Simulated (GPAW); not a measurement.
**How the form of the self-energy moves the gap of CaO (Fm-3m)**

Wanted: the gap of CaO (Fm-3m) under several approximations, with cost.

Method: PBE and many-body steps on it, plane waves, in GPAW 26.7.0.

### 1. Set-up

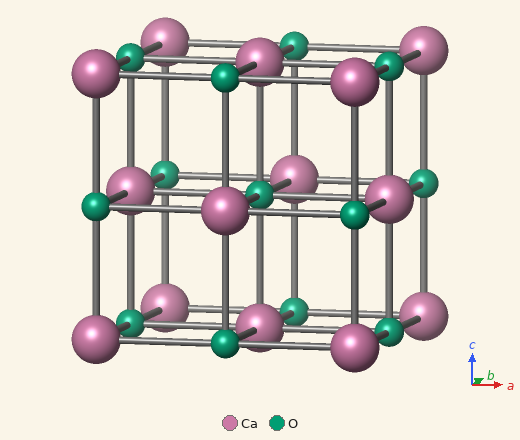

The cell as given, slightly off an axis (calcium pink, oxygen teal). This picture shows the conventional cell, with its axes. Some periodic images of atoms are drawn too.

Structure file:

```
Ca O
1.0
     0.00000    2.40356    2.40356
     2.40356    0.00000    2.40356
     2.40356    2.40356    0.00000
Ca O
1 1
Direct
  0.00000 0.00000 0.00000
  0.50000 0.50000 0.50000
```

The cell and positions are those that the Materials Project relaxed with its own functionals (PBE, PBE+U or r2SCAN), kept fixed.

### 2. Empty states on the mesh, 6×6×6 mesh, 155 bands

This step: GPAW 26.7.0; DFT, PBE, plane waves, PAW.

The sums over transitions need many empty states on a uniform mesh; this step solves for them.

run.py

```python
import json
import numpy as np
from gpaw.mpi import world
from gpaw import GPAW

calc = GPAW('gs.gpw').fixed_density(kpts={'size': (6, 6, 6), 'gamma': True},
    parallel={'domain': 1, 'band': 1},
    txt='nscf.txt')
calc.diagonalize_full_hamiltonian(nbands=155)
calc.write('full.gpw', mode='all')
res = {}
kpts = calc.get_ibz_k_points()
res['kpts'] = kpts
res['eigenvalues'] = [calc.get_eigenvalues(kpt=k) for k in range(len(kpts))]
res['n_electrons'] = calc.get_number_of_electrons()

if world.rank == 0:
    with open('result.json', 'w') as f:
        json.dump(res, f, default=lambda x: x.tolist())
```

Started as:

```console
mpirun -n 8 gpaw python run.py
```

Numbers of over 12 decimals in the logs are rounded to 6 here.

The log of the run:

```text
Diagonalizing LCAO Hamiltonian
Converting LCAO to pw mode
convergence criteria:
- Maximum integral of absolute [eigenst]ate change: 4e-08 eV^2 / valence electron
maximum number of iterations: 100

SCF iterations
|iter     |     time |      energy | eigst |  dens |
|iter:   1|  |             | +2.48 |       |
|iter:   2|  |             | +1.10 |       |
|iter:   3|  |             | +0.08 |       |
[...]
|iter:   7|  |             | -5.54 |       |
|iter:   8|  |             | -6.71 |       |
|iter:   9|  |             | -7.71c|       |
SCF steps: 9
  __  _  _
 | _ |_)|_||  |
 |__||  | ||/\| - 26.7.0

Input parameters:
  mode=PW(ecut=600.0),
  convergence={'density': 1e-06, 'bands': -3},
  gpts=array([20, 20, 20]),
  kpts=MonkhorstPack(size=(6, 6, 6), gamma=True),
  maxiter=100,
  nbands=15,
  occupations=Occupations(name='fermi-dirac', width=0.001, fixmagmom=False),
  parallel={'domain': 1, 'band': 1},
  xc=XC(name='PBE')
Matrix size: 941x941
# Writing to full.gpw (mode='all')
  [... matrices ...]

timing:  # [seconds]
  Total: 0.757  # ━━━━━━━━━━━━━━━━━━━━━━━━━━━━━━━━━━━━━━━━━━━━━━━━━━━━━━━━━━━
```

Elapsed: 3.7 s, on 8 MPI ranks of AMD EPYC 9R45, shared host; peak memory 1.1 GiB; 28 s of CPU time.

This step gave:

* gap: 3.693 eV
* k of the valence top: 0, 0, 0
* k of the conduction bottom: 0.5, 0.5, 0
* least direct gap: 4.066 eV
* k points computed: 16
* lowest point of the top converged band, above the valence top: 163.1711 eV

On this mesh the gap is 3.693 eV.

### 3. G0W0, Godby-Needs plasmon pole

G0W0 replaces the xc potential by the self-energy, built once from these orbitals. Only a window of levels is corrected, while the sums run over the empty bands that the input names.

This step: G0W0 with a vertex from the rALDA kernel on PBE, plane waves, PAW.

run.py

```python
import json
import numpy as np
from gpaw.mpi import world
from gpaw.response.g0w0 import G0W0

gw = G0W0('full.gpw',
    filename='gw',
    kpts=[0, 12],
    bands=(6, 10),
    ecut=175,
    nbands=145,
    integrate_gamma='WS',
    ppa=True,
    xc='rALDA',
    fxc_mode=None,
    fxc_modes=['GWP', 'GWS', 'GWG'],
    do_GW_too=True)
gw.calculate()
res = {mode: {k: v for k, v in r.items() if k != 'sigma_eskwn'}
       for mode, r in gw.all_results.items()}

if world.rank == 0:
    with open('result.json', 'w') as f:
        json.dump(res, f, default=lambda x: x.tolist())
```

Started as:

```console
mpirun -n 8 gpaw python run.py
```

The log of the run:

```text
Using integrator: PointIntegrator
FrequencyGridDescriptor(from 0.000+0.000j to 0.000+27.211j eV, 2 points)
Nonperiodic BCs:  [False False False]
Using integrator: PointIntegrator
FrequencyGridDescriptor(from 0.000+0.000j to 0.000+27.211j eV, 2 points)
Nonperiodic BCs:  [False False False]
  ___  _ _ _
 |   || | | |
 | | || | | |
 |__ ||_____|
 |___|

BZ k-points: Symmetries present (total): 48

  [... matrices ...]
216 k-points: 6 x 6 x 6 Monkhorst-Pack grid + [1/12,1/12,1/12]
16 k-points in the irreducible part of the Brillouin zone
       k-points in crystal coordinates                weights
   0:     0.00000000    0.00000000    0.00000000          1/216
   1:     0.16666667    0.16666667    0.00000000          6/216
   2:     0.16666667    0.16666667    0.16666667          8/216
   3:     0.33333333    0.16666667    0.16666667         12/216
   4:     0.33333333    0.33333333   -0.33333333         12/216
   5:     0.33333333    0.33333333    0.00000000          6/216
   6:     0.33333333    0.33333333    0.16666667         24/216
   7:     0.33333333    0.33333333    0.33333333          8/216
   8:     0.50000000    0.33333333   -0.33333333         24/216
   9:     0.50000000    0.33333333   -0.16666667         12/216
          ...
  15:     0.50000000    0.50000000    0.50000000          4/216

Distributing spins, k-points and bands (1 x 2 x 4) over 8 processes
Number of blocks: 1

Quasi particle states:
k-points (IBZ indices): [0, 12]
Band range: (6, 10)
  [... matrices ...]
Computational parameters:
Plane wave cut-off: 175 eV
Number of bands: 145
Coulomb cutoff: None
Broadening: 0.1 eV

fxc modes: GW, GWG, GWP, GWS
Kernel: rALDA
Using Godby-Needs plasmon-pole approximation:
  Fitting energy: i*E0, E0 = 1.000 Hartree
Summing all q:

Calculating screened Coulomb potential
No Coulomb truncation
FrequencyGridDescriptor(from 0.000+0.000j to 0.000+27.211j eV, 2 points)
Removing empty qpoint cache files...

Calculating chi0 body with:
    Ground state adapter containing:
    Number of spins: 1
    Number of kpoints: 216
    Number of irreducible kpoints: 16
    Number of completely occupied states: 8
    Number of partially occupied states: 8
    Occupied states memory: 0.9765625 M / cpu

    Linear response parametrization:
    q_c: [1.3877787807814457e-17, 1.3877787807814457e-17, 1.3877787807814457e-17]
    Number of frequency points: 2
    Planewave cutoff: 175.0
    Number of bands: 145
    Number of planewaves: 137
    Broadening (eta): 1e-06
    comm.size: 8
    kncomm.size: 8
    blockcomm.size: 1

    Memory estimate of potentially large arrays:
        chi0_wGG: 0.572784 M / cpu
Integrating chi0 body.

Symmetries of q_c:
    Direct symmetries (Uq -> q): 48
    Indirect symmetries (TUq -> q): 0
In total 48 allowed symmetries.

  [... matrices ...]
16 groups of equivalent kpoints. 92.592593% reduction.

Integral kind: response function
Integrating chi0 head and wings.

Symmetries of q_c:
    Direct symmetries (Uq -> q): 48
    Indirect symmetries (TUq -> q): 0
In total 48 allowed symmetries.

  [... matrices ...]
16 groups of equivalent kpoints. 92.592593% reduction.

Integral kind: response function wings
Calculating rALDA kernel at 175.0 eV cutoff
q point 0 complete
q point 1 complete
q point 2 complete
q point 3 complete
q point 4 complete
q point 5 complete
q point 6 complete
q point 7 complete
q point 8 complete
q point 9 complete
q point 10 complete
[... the further q-points ...]

Results:
f:      Occupation numbers
eps:     KS-eigenvalues [eV]
vxc:     KS vxc [eV]
exx:     Exact exchange [eV]
sigma:   Self-energies [eV]
dsigma:  Self-energy derivatives
Z:       Renormalization factors
qp:      QP-energies [eV]

k-point 0 (0): (0.000, 0.000, 0.000)                GWP
band       f     eps     vxc     exx   sigma  dsigma       Z      qp
                                                                  GWP
   6   1.000   4.774 -20.216 -25.441   4.101  -0.295   0.772   3.905
   7   1.000   4.774 -20.216 -25.441   4.101  -0.295   0.772   3.905
   8   0.000   9.507 -12.128  -7.580  -3.980  -0.193   0.838   9.982
   9   0.000  11.013 -14.936  -7.738  -4.777  -0.215   0.823  13.007
                                                                  GWS
   6   1.000   4.774 -20.216 -25.441   4.027  -0.260   0.793   3.823
   7   1.000   4.774 -20.216 -25.441   4.027  -0.260   0.793   3.823
[...]
GWG
[...]
GW
[...]
k-point 1 (12): (0.500, 0.500, 0.000)                GWP
band       f     eps     vxc     exx   sigma  dsigma       Z      qp
                                                                  GWP
[...]
GWS
[...]
GWG
[...]
GW
[...]
7   1.000   4.400 -19.820 -25.196   3.951  -0.270   0.787   3.278
   8   0.000   8.466 -12.155  -6.386  -4.076  -0.178   0.849   9.903
   9   0.000  12.797 -17.593 -10.005  -4.657  -0.210   0.827  15.220
```

The job ended after 1.7 min (8 MPI ranks; peak memory 3.7 GiB; 13 min of CPU time).

This step gave:

```yaml
gap_with_the_vertex_in_the_polarisability: 5.847 eV
gap_with_the_vertex_in_the_self_energy: 6.549 eV
gap_with_the_vertex_in_both: 6.289 eV
g0w0_gap_on_the_points_computed: 6.151 eV
least_direct_g0w0_gap_on_the_computed_points: 6.355 eV
z_at_the_valence_top: 0.7857
z_at_the_conduction_bottom: 0.8486
starting_gap_on_the_mesh: 3.693 eV
k_of_the_valence_top: 0, 0, 0
k_of_the_conduction_bottom: 0.5, 0.5, 0
```

The gap on the mesh goes from 3.69 eV to 6.15 eV, a correction of +2.46 eV.

### 4. G0W0 with rALDA vertex

run.py, as its differences from that of step 3:

```diff
@@ -9,4 +9,4 @@
     bands=(6, 10),
-    ecut=175,
-    nbands=145,
+    ecut=105,
+    nbands=67,
     integrate_gamma='WS',
@@ -14,5 +14,3 @@
     xc='rALDA',
-    fxc_mode=None,
-    fxc_modes=['GWP', 'GWS', 'GWG'],
-    do_GW_too=True)
+    fxc_mode='GWG')
 gw.calculate()
```

Started as:

```console
mpirun -n 8 gpaw python run.py
```

The log of the run:

```text
Using integrator: PointIntegrator
FrequencyGridDescriptor(from 0.000+0.000j to 0.000+27.211j eV, 2 points)
Nonperiodic BCs:  [False False False]
Using integrator: PointIntegrator
FrequencyGridDescriptor(from 0.000+0.000j to 0.000+27.211j eV, 2 points)
Nonperiodic BCs:  [False False False]
  ___  _ _ _
 |   || | | |
 | | || | | |
 |__ ||_____|
 |___|

BZ k-points: Symmetries present (total): 48

  [... matrices ...]
216 k-points: 6 x 6 x 6 Monkhorst-Pack grid + [1/12,1/12,1/12]
16 k-points in the irreducible part of the Brillouin zone
       k-points in crystal coordinates                weights
   0:     0.00000000    0.00000000    0.00000000          1/216
   1:     0.16666667    0.16666667    0.00000000          6/216
   2:     0.16666667    0.16666667    0.16666667          8/216
[...]
9:     0.50000000    0.33333333   -0.16666667         12/216
          ...
  15:     0.50000000    0.50000000    0.50000000          4/216

Distributing spins, k-points and bands (1 x 2 x 4) over 8 processes
Number of blocks: 1

Quasi particle states:
k-points (IBZ indices): [0, 12]
Band range: (6, 10)
  [... matrices ...]
Computational parameters:
Plane wave cut-off: 105 eV
Number of bands: 67
Coulomb cutoff: None
Broadening: 0.1 eV

fxc modes: GWG
Kernel: rALDA
Using Godby-Needs plasmon-pole approximation:
  Fitting energy: i*E0, E0 = 1.000 Hartree
Summing all q:

Calculating screened Coulomb potential
No Coulomb truncation
FrequencyGridDescriptor(from 0.000+0.000j to 0.000+27.211j eV, 2 points)
Removing empty qpoint cache files...

Calculating chi0 body with:
    Ground state adapter containing:
    Number of spins: 1
    Number of kpoints: 216
    Number of irreducible kpoints: 16
    Number of completely occupied states: 8
[...]
Linear response parametrization:
    q_c: [1.3877787807814457e-17, 1.3877787807814457e-17, 1.3877787807814457e-17]
    Number of frequency points: 2
    Planewave cutoff: 105.0
    Number of bands: 67
    Number of planewaves: 65
    Broadening (eta): 1e-06
    comm.size: 8
    kncomm.size: 8
    blockcomm.size: 1

    Memory estimate of potentially large arrays:
        chi0_wGG: 0.128937 M / cpu
Integrating chi0 body.

Symmetries of q_c:
    Direct symmetries (Uq -> q): 48
    Indirect symmetries (TUq -> q): 0
In total 48 allowed symmetries.

  [... matrices ...]
16 groups of equivalent kpoints. 92.592593% reduction.

Integral kind: response function
Integrating chi0 head and wings.

Symmetries of q_c:
    Direct symmetries (Uq -> q): 48
    Indirect symmetries (TUq -> q): 0
In total 48 allowed symmetries.

  [... matrices ...]
16 groups of equivalent kpoints. 92.592593% reduction.

Integral kind: response function wings
Calculating rALDA kernel at 105.0 eV cutoff
q point 0 complete
q point 1 complete
q point 2 complete
[...]
q point 10 complete
q point 11 complete
[... the further q-points ...]

Results:
f:      Occupation numbers
eps:     KS-eigenvalues [eV]
vxc:     KS vxc [eV]
exx:     Exact exchange [eV]
sigma:   Self-energies [eV]
dsigma:  Self-energy derivatives
Z:       Renormalization factors
qp:      QP-energies [eV]

k-point 0 (0): (0.000, 0.000, 0.000)                GWG
band       f     eps     vxc     exx   sigma  dsigma       Z      qp
                                                                  GWG
   6   1.000   4.774 -20.216 -25.441   4.415  -0.275   0.784   4.138
   7   1.000   4.774 -20.216 -25.441   4.415  -0.275   0.784   4.138
   8   0.000   9.507 -12.128  -7.580  -3.384  -0.165   0.859  10.506
[...]
k-point 1 (12): (0.500, 0.500, 0.000)                GWG
band       f     eps     vxc     exx   sigma  dsigma       Z      qp
                                                                  GWG
[...]
8   0.000   8.466 -12.155  -6.386  -3.638  -0.165   0.858  10.295
   9   0.000  12.797 -17.593 -10.005  -4.327  -0.194   0.837  15.528
```

Elapsed: 19 s, on 8 MPI ranks; peak memory 2.8 GiB; 2.5 min of CPU time.

This step gave:

- quasiparticle gap on the points computed: 6.157 eV
- least direct quasiparticle gap on the computed points: 6.368 eV
- Z at the valence top: 0.7842
- Z at the conduction bottom: 0.8582
- starting gap on the mesh: 3.693 eV
- k of the valence top: 0, 0, 0
- k of the conduction bottom: 0.5, 0.5, 0

Against G0W0 in GPAW (6×6×6 mesh, 145 bands, screening to 175 eV, Godby-Needs plasmon pole), the gap moves by +0.006 eV.

### 5. Side by side

Times are wall times on 8 MPI ranks of AMD EPYC 9R45, shared host, good to a factor of about two.

```
                           run   mesh  bands  screening cutoff (eV)  DFT gap (eV)  gap on the mesh (eV)  direct (eV)     time
G0W0, Godby-Needs plasmon pole  6×6×6    145                    175         3.693                 6.151        6.355  1.7 min
        G0W0 with rALDA vertex  6×6×6     67                    105         3.693                 6.157        6.368     19 s
```

### 6. Outcome

```yaml
g0w0_godby_needs_plasmon_pole: 6.151 eV
g0w0_with_ralda_vertex: 6.157 eV
known_limits: not at the basis limit
```

**Reading.** G0W0 with rALDA vertex: +0.006 eV against G0W0, Godby-Needs plasmon pole, at other bands or cutoff, so not like for like. With the rALDA kernel as a vertex the gap is 5.85 eV (in the polarisability), 6.55 eV (in the self-energy) and 6.29 eV (in both), against 6.15 eV without. Bands and cutoff are finite, so the gap is not at the basis limit. The miss can reach some tenths of an eV and take either sign; the mesh is an error of its own. These stock PAW sets were not made for GW. In the G0W0 runs levels were corrected at 2 k points alone, so a gap called «on the mesh» is the least over those, and an edge elsewhere would be missed.

[Paths, hosts, dates, memory and timing lines, banners, echoed tables and standing remarks are left out of the program output.]

[Logs are printed without paths, hosts, clocks, repeated set-up lines and the standing remarks that a program may print on its own settings, such as how far it seeks lower states.]

[Runs of the session that timed out or met a known fault of the program may be left out.]

[Hosts, paths, dates, database ids (printed as entryN), source tags and the programs' standing remarks are cut or masked in the printed files.]
